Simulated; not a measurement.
# PH− (quartet): inputs that go wrong at distance P1–H2 = 1.755 Å

2 inputs are run for PH− (quartet) as typed; the log has to tell whether the result can be used and what must change.

The runs use an electronic-structure code, Gaussian basis; the settings change from run to run.

15 further runs of the same task are left out: 14 that didn't finish, 1 set aside as unsound or not needed.

## 1. The geometry

The geometry derives from a PBE0/def2-TZVPD stationary point (not a proven minimum). One bond is set to the value named and the two fragments are kept rigid.

2 atoms, charge -1, spin multiplicity 4.

Atoms are counted from 1 here; the program's logs count them from 0.

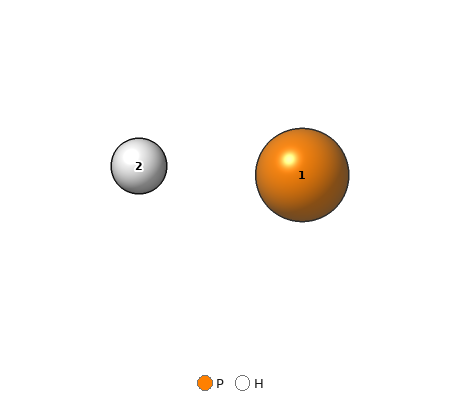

The geometry (phosphorus orange, hydrogen white); atoms are numbered from 1 in the order of the file.

Geometry (Å):

```xyz
2

P     0.00000    0.00000    0.00000
H     0.00000    0.00000    1.75500
```

## 2. Attempt 1

in.yaml

```yaml
crystal:
  periodic: [false, false, false]
  atoms:
    - {symbol: P, position_ang: [0.000000, 0.000000, 0.000000]}
    - {symbol: H, position_ang: [0.000000, 0.000000, 1.755000]}
basis:
  gaussian: {orbitals: def2-TZVPP}
total_charge: -1
magnetization: {spin_polarized: false, initial_magnetization: 3}
correlation: {method: fci, electrons: all}
```

Command:

```
dft run in.yaml --threads 1 --pin off --events-out ev --progress --plain --max-ram 2393MiB
```

Standard output:

```text
Functional definition: HF
  name "HF"
  cite "Fock, Z. Phys. 61, 126 (1930) doi:10.1007/BF01340294"
  parent pbe
  exchange = exact_x
  correlation = 0
601 factors; integrals over basis functions are off by at most 2.6e-7 eV
mean field evaluation 1: about -9282.8435 eV, gradient 1.3e1 eV
mean field evaluation 2: about -9282.8863 eV, gradient 1.3e1 eV
mean field evaluation 4: about -9284.1516 eV, gradient 1.1e0 eV
mean field evaluation 8: about -9284.1689 eV, gradient 1.7e-4 eV
mean field -9284.16887003 eV, -341.1869129378 hartree, gradient 2.7e-6 eV, S^2 3.750000; 0 other end points of the search recorded, 0 dependent functions left out
mean field evaluation 16: about -9283.4205 eV, gradient 8.9e0 eV
reference -9284.16887003 eV, -341.1869129378 hartree; 10, 7 occupied and 46, 49 virtual orbitals, 601 factors
Error: with its determinants' occupation strings, the run needs 1174.96 GiB of memory, and 2.33 GiB are given
refused for memory
```

It took 0.45 s on 1 thread of Arm Neoverse V2, shared host.

What is wrong: The run was refused for memory. The method is too large for the memory allowed. To mend it, freeze cores, shrink the basis or take a lower level.

## 3. Attempt 2

in.yaml

```yaml
crystal:
  periodic: [false, false, false]
  atoms:
    - {symbol: P, position_ang: [0.000000, 0.000000, 0.000000]}
    - {symbol: H, position_ang: [0.000000, 0.000000, 1.755000]}
basis:
  gaussian: {orbitals: "6-31++G**"}
total_charge: -1
magnetization: {spin_polarized: false, initial_magnetization: 3}
correlation: {active_space: {window: {electrons: 5, orbitals: 5}, states: [{multiplicity: 4, weights: [1, 1]}], root: 2}}
```

The command is unchanged.

Standard output:

```text
Error: the active space averages no state 2, counted from zero
```

It took 0.03 s on 1 thread of Arm Neoverse V2, shared host.

What is wrong: The run was refused. The root asked for lies beyond the states averaged. Fix: average more states or name a lower root.

## 4. Summary

```csv
attempt,level,ended,cause,time
1,FCI/def2-TZVPP,out of memory,the method is too large for the memory allowed,0.45 s
2,"CASSCF(5,5)/6-31++G**",refused,the root asked for lies beyond the states averaged,0.03 s
```

1 out of memory, 1 refused.
